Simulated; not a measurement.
## Single-point calculation, with input and output: EuLu3Ni4Si8 (part 1 of 2)

- system: EuLu3Ni4Si8 (16 atoms in the cell)
- method: DFT PBE, scalar-relativistic, plane waves, PAW, spin-polarised

The structure derives from a Materials Project entry. It belongs to a series of runs on one base structure; here: search for the state of the open shells. Figures and captions count atoms from 1; the log counts them from 0 in places.

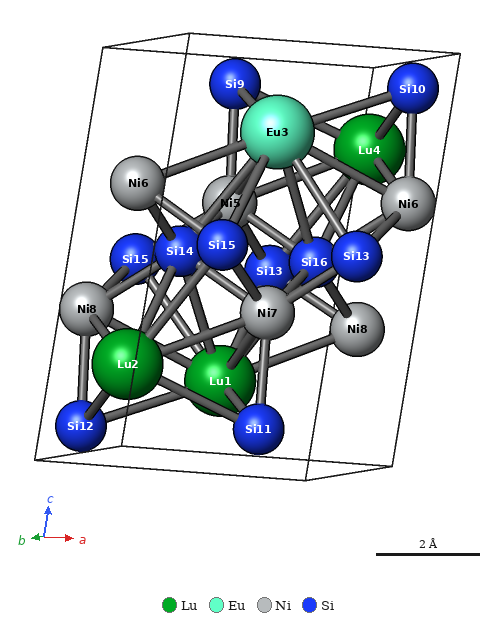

Fig. 1: The input geometry (ball-and-stick view of the cell of the calculation, seen at an oblique angle; atoms are numbered from 1 in the order of the input). An atom can appear more than once, as a periodic image.

The input
```yaml
crystal:
  lattice:
    - [-3.9630283932, 0.0, 3.9314849418]
    - [-3.9630283932, 0.0, -3.9314849418]
    - [-1.9815141966, -8.277610064, 0.0]
  atoms:
    - { symbol: Lu, position: [0.5742263413, 0.8220567728, 0.2146445244] }
    - { symbol: Lu, position: [0.0721327946, 0.3228510354, 0.213485685] }
    - { symbol: Eu, position: [0.4363488704, 0.1824674082, 0.7885447573], spin: 6.0 }
    - { symbol: Lu, position: [0.9330781885, 0.6721023702, 0.7873025348] }
    - { symbol: Ni, position: [0.4678414918, 0.7122204304, 0.6369257277] }
    - { symbol: Ni, position: [0.9656940891, 0.2120508728, 0.6421054934] }
    - { symbol: Ni, position: [0.5408666117, 0.2869496108, 0.3592798454] }
    - { symbol: Ni, position: [0.0322097637, 0.7860531198, 0.3604313102] }
    - { symbol: Si, position: [0.3948304049, 0.6438146945, 0.918655843] }
    - { symbol: Si, position: [0.8941346705, 0.1482306088, 0.9153006523] }
    - { symbol: Si, position: [0.5973459896, 0.3460787132, 0.0823110842] }
    - { symbol: Si, position: [0.1041911229, 0.8566694105, 0.0835123238] }
    - { symbol: Si, position: [0.7439596742, 0.9981119845, 0.4958821808] }
    - { symbol: Si, position: [0.2529108554, 0.5051353973, 0.5018342956] }
    - { symbol: Si, position: [0.2480478784, 0.0037191688, 0.4997542599] }
    - { symbol: Si, position: [0.7460434352, 0.4943980135, 0.4989303587] }
basis:
  ecutwfc: 420
kpoints:
  mp_grid: { grid: [1, 1, 1], shift: [0.0, 0.0, 0.0] }
hamiltonian:
  xc: pbe
scf:
  occupations: { method: gaussian, width: 0.05 }
output:
  forces: true
  stress: true
  eigenvalues: true
  populations: true
  hubbard: { sites: [{ species: Eu, l: f }] }
magnetization:
  spin_polarized: true
```

Command:
```bash
dft run input.yaml --threads 8 --pin off --max-ram 14336MiB --backend cpu --events-out ev --progress --plain --runs-dir out
```

The program's output
```
Warning: where an SCF of this run starts from atoms to list the orders of its open shells, Eu (site 2, from 0) starts with 6.32 μB on its 4f shell, in the place of the 6.00 μB that the deck gives it: an open f shell starts with all that it can hold by Hund's first rule. To start from spheres of the given moment, type scf.initial_density.shell_occupations: []
Lu: projections on atomic orbitals take those of the free atom [Kr 4d10] 4f14 5s2 5p6 5d1 6s2, of charge +0.00 (hamiltonian.pseudopotentials.projection_atoms); the dataset's partial waves leave at most 5.1e-5 of an orbital's norm unspanned inside its sphere
Eu: projections on atomic orbitals take those of the free atom [Kr 4d10] 4f7 5s2 5p6 5d0 6s2, of charge +0.00 (hamiltonian.pseudopotentials.projection_atoms); the dataset's partial waves leave at most 1.0e-3 of an orbital's norm unspanned inside its sphere
Engine: dft, x86_64-unknown-linux-gnu
Pseudopotentials: kind: paw
Pseudopotential: Lu, paw, valence charge 25, recommended cutoff 420 eV (normal), Lu.paw
Pseudopotential: Eu, paw, valence charge 17, recommended cutoff 420 eV (normal), Eu.paw
Pseudopotential: Ni, paw, valence charge 18, recommended cutoff 420 eV (normal), Ni.paw
Pseudopotential: Si, paw, valence charge 4, recommended cutoff 420 eV (normal), Si.paw
Functional definition: PBE
  parameter kappa = 0.804
  parameter beta = 0.06672455060314922
  exchange = pbe_x(kappa = kappa, mu = beta*pi^2/3)
  correlation = pbe_c(beta = beta)
Crystal: 16 atoms, lattice volume = 257.940 Å³
Basis set: ecut = 420 eV, 5065 PW (Γ), exchange–correlation on 80×80×120 points (8 copies of the dense FFT grid, shifted against one another)
Bands: 122, of which v1, the nominal top of the filled ones, is band 98 counted from 1 (97 counted from 0)
Symmetry: 1 space group operations
Space group: P1 (ITA 1), of the structure as read, at distance tolerance 6.4e-5 Å
Magnetic group: BNS 1.1 (UNI 1), of the structure as read, at distance tolerance 6.4e-5 Å
k-points: 1
Non-local potential: Lu, projectors of the file, l = 0: 3, l = 1: 2, l = 2: 2, l = 3: 3
Non-local potential: Eu, projectors of the file, l = 0: 3, l = 1: 2, l = 2: 2, l = 3: 3
Non-local potential: Ni, projectors of the file, l = 0: 3, l = 1: 2, l = 2: 3, l = 3: 1
Non-local potential: Si, projectors of the file, l = 0: 2, l = 1: 2, l = 2: 2
PAW form: soft (Blöchl's): semilocal exchange-correlation on the pseudo side does not see the compensation charge
PAW one-centre angular grid: Lu, 590 points (default); XC on 64 Gauss nodes
PAW one-centre angular grid: Eu, 590 points (default); XC on 64 Gauss nodes
PAW one-centre angular grid: Ni, 590 points (default); XC on 64 Gauss nodes
PAW one-centre angular grid: Si, 110 points (default); XC on 64 Gauss nodes
Initial density: superposition of atomic densities (chi_scale 0.1, normalization cell, long waves kept (reshape's long-wave potential 0.21 eV rms))
Starting moments: Σ|m| = 6 μB on 1 of 16 sites
Initial wavefunctions: pseudopotential atomic-orbital guess
Functional: x = pbe(κ = 0.804, μ = 0.2195149727645171), c = pbe(β = 0.06672455060314922)
SCF iter   1: F=—  HF=-81427.607681 eV  |F-HF|=—  |Δ(HF+E_count)|=         —  Δρ=7.77e-2 (↑7.77e-2 ↓5.67e-2)  dr2=4.63e1  dr2_m=4.87e-1  M=5.293 μB ∫|m|=7.389 μB  β_m=0.30  ethr=3.10e-3  ⟨swp⟩=8.0  Hψ=1210  notcnv=0
Mixer restart at iter 1: flushing history
preconditioner: auto → Kerker (q_TF=auto, 2.606 Å⁻¹)  [metal: Δε(μ)=0.037 eV  Ē_g=10.379 eV  σ=0.050 eV  W_gap=0.40  n_scr=84 (ndim 8)  ℏωp=28.9 eV  f_vac=0.000  D(μ)=26.64/eV (n_scr^D=348)]
spin=Collinear: Kerker preconditioning applied to the charge; magnetization (m = ρ↑ − ρ↓) channel mixes plain (no charge-response kernel on spin).
SCF iter   2: F=—  HF=-81415.848419 eV  |F-HF|=—  |Δ(HF+E_count)|=    1.18e1  Δρ=2.72e-2 (↑2.42e-2 ↓2.72e-2)  dr2=9.72e0  dr2_m=5.33e-2  M=6.000 μB ∫|m|=6.988 μB  β_m=0.27  ethr=3.10e-3  ⟨swp⟩=4.0  Hψ=572  notcnv=0  defer=33
SCF iter   3: F=—  HF=-81418.207521 eV  |F-HF|=—  |Δ(HF+E_count)|=    2.36e0  Δρ=1.53e-2 (↑1.38e-2 ↓1.53e-2)  dr2=5.88e0  dr2_m=3.33e-2  M=6.000 μB ∫|m|=6.986 μB  β_m=0.63  ethr=3.10e-3  ⟨swp⟩=3.5  Hψ=510  notcnv=0  defer=30
SCF iter   4: F=—  HF=-81422.943947 eV  |F-HF|=—  |Δ(HF+E_count)|=    4.74e0  Δρ=2.37e-2 (↑2.37e-2 ↓2.10e-2)  dr2=4.32e0  dr2_m=2.29e-2  M=6.035 μB ∫|m|=6.949 μB  β_m=0.70  ethr=3.00e-3  ⟨swp⟩=4.0  Hψ=485  notcnv=0  defer=30
SCF iter   5: F=—  HF=-81422.931189 eV  |F-HF|=—  |Δ(HF+E_count)|=   1.28e-2  Δρ=7.84e-3 (↑7.84e-3 ↓4.39e-3)  dr2=2.48e-1  dr2_m=2.71e-2  M=6.000 μB ∫|m|=7.176 μB  β_m=0.69  ethr=2.21e-3  ⟨swp⟩=4.0  Hψ=389  notcnv=0  defer=30
SCF iter   6: F=—  HF=-81423.013770 eV  |F-HF|=—  |Δ(HF+E_count)|=   8.26e-2  Δρ=6.07e-3 (↑5.44e-3 ↓6.07e-3)  dr2=2.11e-1  dr2_m=3.16e-3  M=6.000 μB ∫|m|=7.241 μB  β_m=0.61  ethr=1.27e-4  ⟨swp⟩=4.0  Hψ=559  notcnv=0  defer=30
SCF iter   7: F=—  HF=-81422.997244 eV  |F-HF|=—  |Δ(HF+E_count)|=   1.65e-2  Δρ=4.03e-3 (↑4.03e-3 ↓3.82e-3)  dr2=9.96e-2  dr2_m=7.90e-4  M=6.000 μB ∫|m|=7.302 μB  β_m=0.60  ethr=1.08e-4  ⟨swp⟩=3.5  Hψ=506  notcnv=0  defer=30
SCF iter   8: F=—  HF=-81422.997305 eV  |F-HF|=—  |Δ(HF+E_count)|=   6.08e-5  Δρ=2.84e-3 (↑2.84e-3 ↓1.60e-3)  dr2=4.04e-2  dr2_m=2.59e-3  M=6.000 μB ∫|m|=7.373 μB  β_m=0.53  ethr=5.08e-5  ⟨swp⟩=3.0  Hψ=461  notcnv=0  defer=30
SCF iter   9: F=—  HF=-81423.003367 eV  |F-HF|=—  |Δ(HF+E_count)|=   6.06e-3  Δρ=1.44e-3 (↑1.44e-3 ↓6.41e-4)  dr2=1.16e-2  dr2_m=1.02e-3  M=6.000 μB ∫|m|=7.411 μB  β_m=0.58  ethr=2.06e-5  ⟨swp⟩=2.5  Hψ=456  notcnv=0  defer=30
SCF iter  10: F=—  HF=-81423.007461 eV  |F-HF|=—  |Δ(HF+E_count)|=   4.09e-3  Δρ=7.85e-4 (↑7.53e-4 ↓7.85e-4)  dr2=5.44e-3  dr2_m=1.77e-4  M=6.000 μB ∫|m|=7.447 μB  β_m=0.70  ethr=5.94e-6  ⟨swp⟩=2.5  Hψ=574  notcnv=0  defer=30
SCF iter  11: F=—  HF=-81423.008272 eV  |F-HF|=—  |Δ(HF+E_count)|=   8.11e-4  Δρ=7.26e-4 (↑7.26e-4 ↓7.13e-4)  dr2=3.77e-3  dr2_m=9.05e-6  M=6.000 μB ∫|m|=7.474 μB  β_m=0.59  ethr=2.78e-6  ⟨swp⟩=2.5  Hψ=457  notcnv=0  defer=30
SCF iter  12: F=—  HF=-81423.007958 eV  |F-HF|=—  |Δ(HF+E_count)|=   3.14e-4  Δρ=3.52e-4 (↑3.52e-4 ↓2.88e-4)  dr2=7.63e-4  dr2_m=1.38e-5  M=6.000 μB ∫|m|=7.475 μB  β_m=0.56  ethr=1.92e-6  ⟨swp⟩=2.0  Hψ=463  notcnv=0  defer=30
SCF iter  13: F=—  HF=-81423.007895 eV  |F-HF|=—  |Δ(HF+E_count)|=   6.29e-5  Δρ=1.15e-4 (↑1.15e-4 ↓1.12e-4)  dr2=8.31e-5  dr2_m=7.37e-6  M=6.000 μB ∫|m|=7.475 μB  β_m=0.78  ethr=3.89e-7  ⟨swp⟩=2.5  Hψ=447  notcnv=0  defer=30
SCF iter  14: F=—  HF=-81423.008703 eV  |F-HF|=—  |Δ(HF+E_count)|=   8.08e-4  Δρ=1.45e-4 (↑1.45e-4 ↓1.04e-4)  dr2=9.08e-5  dr2_m=5.36e-6  M=6.000 μB ∫|m|=7.473 μB  β_m=0.78  ethr=4.24e-8  ⟨swp⟩=3.0  Hψ=622  notcnv=0  defer=30
SCF iter  15: F=—  HF=-81423.008740 eV  |F-HF|=—  |Δ(HF+E_count)|=   3.68e-5  Δρ=9.76e-5 (↑9.76e-5 ↓7.25e-5)  dr2=5.06e-5  dr2_m=2.79e-6  M=6.000 μB ∫|m|=7.471 μB  β_m=0.62  ethr=4.24e-8  ⟨swp⟩=3.0  Hψ=453  notcnv=0  defer=30
SCF iter  16: F=—  HF=-81423.008742 eV  |F-HF|=—  |Δ(HF+E_count)|=   1.87e-6  Δρ=3.50e-5 (↑3.50e-5 ↓2.57e-5)  dr2=8.31e-6  dr2_m=2.82e-7  M=6.000 μB ∫|m|=7.469 μB  β_m=0.70  ethr=2.58e-8  ⟨swp⟩=2.5  Hψ=442  notcnv=0  defer=30
SCF iter  17: F=—  HF=-81423.008744 eV  |F-HF|=—  |Δ(HF+E_count)|=   1.64e-6  Δρ=3.01e-5 (↑2.91e-5 ↓3.01e-5)  dr2=6.88e-6  dr2_m=8.50e-8  M=6.000 μB ∫|m|=7.469 μB  β_m=0.60  ethr=4.24e-9  ⟨swp⟩=3.0  Hψ=442  notcnv=0  defer=30
SCF iter  18: F=—  HF=-81423.008743 eV  |F-HF|=—  |Δ(HF+E_count)|=   4.03e-7  Δρ=1.73e-5 (↑1.72e-5 ↓1.73e-5)  dr2=2.56e-6  dr2_m=5.55e-8  M=6.000 μB ∫|m|=7.469 μB  β_m=0.52  ethr=3.51e-9  ⟨swp⟩=2.5  Hψ=435  notcnv=0  defer=30
SCF iter  19: F=—  HF=-81423.008743 eV  |F-HF|=—  |Δ(HF+E_count)|=   1.81e-7  Δρ=1.18e-5 (↑1.18e-5 ↓1.00e-5)  dr2=8.74e-7  dr2_m=1.57e-8  M=6.000 μB ∫|m|=7.469 μB  β_m=0.48  ethr=1.30e-9  ⟨swp⟩=3.0  Hψ=519  notcnv=0  defer=30
SCF iter  20: F=—  HF=-81423.008743 eV  |F-HF|=—  |Δ(HF+E_count)|=   2.90e-8  Δρ=7.54e-6 (↑7.54e-6 ↓7.52e-6)  dr2=4.19e-7  dr2_m=6.86e-9  M=6.000 μB ∫|m|=7.469 μB  β_m=0.41  ethr=4.46e-10  ⟨swp⟩=2.5  Hψ=446  notcnv=0  defer=30
SCF iter  21: F=—  HF=-81423.008743 eV  |F-HF|=—  |Δ(HF+E_count)|=   2.73e-8  Δρ=3.26e-6 (↑3.24e-6 ↓3.26e-6)  dr2=8.88e-8  dr2_m=2.91e-9  M=6.000 μB ∫|m|=7.469 μB  β_m=0.48  ethr=2.14e-10  ⟨swp⟩=2.0  Hψ=425  notcnv=0  defer=30
SCF iter  22: F=—  HF=-81423.008743 eV  |F-HF|=—  |Δ(HF+E_count)|=   3.27e-8  Δρ=2.50e-6 (↑2.50e-6 ↓2.26e-6)  dr2=4.15e-8  dr2_m=4.74e-10  M=6.000 μB ∫|m|=7.470 μB  β_m=0.47  ethr=4.53e-11  ⟨swp⟩=3.0  Hψ=442  notcnv=0  defer=30
SCF iter  23: F=-81423.008743 eV  HF=-81423.008743 eV  |F-HF|=2.39e-8  |Δ(HF+E_count)|=  1.16e-10  Δρ=2.31e-6 (↑2.31e-6 ↓8.32e-7)  dr2=2.53e-8  dr2_m=2.64e-9  M=6.000 μB ∫|m|=7.470 μB  ethr=2.12e-11  ⟨swp⟩=15.5  Hψ=1959  notcnv=0
SCF 1 converged in 23 iterations: F = -81423.008743 eV  dr2 = 2.53e-8
  greatest PAW one-centre occupation: 1.001 electrons in one spin orbital (limit 2), on the Ni atom at site 5 (counted from 0), in its partial waves of l = 1
```

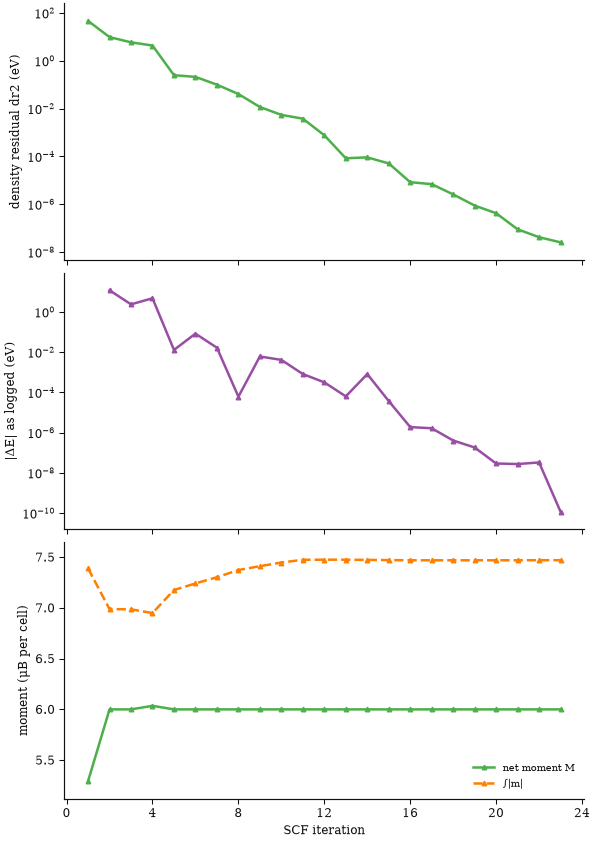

Fig. 2: Convergence of the self-consistent field: density residual dr2, size of the energy change and magnetic moment against the SCF iteration. The residual falls almost steadily, with no more than small rises. The net moment goes from 5.3 to 6.0 μB per cell.

```
SCF converged after 23 iterations
Magnetization: 6.0000 μB (101.0000 up, 95.0000 down)
Absolute magnetization: 7.4881 μB (∫|ρ↑−ρ↓|, with the PAW one-centre terms)
Spin contamination: 0.6772 ħ² per cell (⟨S²⟩ above its minimum at these occupations)
Per-site moments (μB) at R_I (Å): [(-0.04769082990860129, 1.2174898131584426), (-0.04925776949453079, 1.2191872036036397), (6.4830084834342445, 1.2073278405802337), (-0.022425990188642404, 1.2142576939386562), (-0.01686310071324331, 0.9238125469463421), (-0.016970303128939376, 0.9324779650411164), (-0.03266690369491078, 0.9216363516567337), (-0.03124241507585519, 0.9340330549219543), (-0.014187968361261427, 0.9620008810838484), (-0.012226883092474564, 0.9329152905995435), (-0.017069756634679113, 0.9464626030485481), (-0.01953874362592332, 0.9455705884114624), (-0.0034341383319537178, 0.924568823883668), (-0.002711431738226913, 0.9238125469463421), (-0.004340644756994732, 0.9324779650411164), (-0.004254034983256423, 0.9216363516567337)]
Free energy (F): -81423.008743 eV
Harris-Foulkes:  -81423.008743 eV  (|F-HF|=2.39e-8)
Internal energy: -81422.998827 eV  (E = F + TS)
E sigma→0 (E₀):  -81423.003785 eV
Entropy (-TS):   -0.009917 eV (-0.620 meV/atom)
Fermi energy:    13.667169 eV
```

Cost: the PBE single point behind this (16 atoms in its input) took 3 s of wall time on 8 threads of Intel Xeon 6975P-C (Granite Rapids), with a peak memory of 0.67 GiB. The host was shared, so the time is rough. The program was a development build.
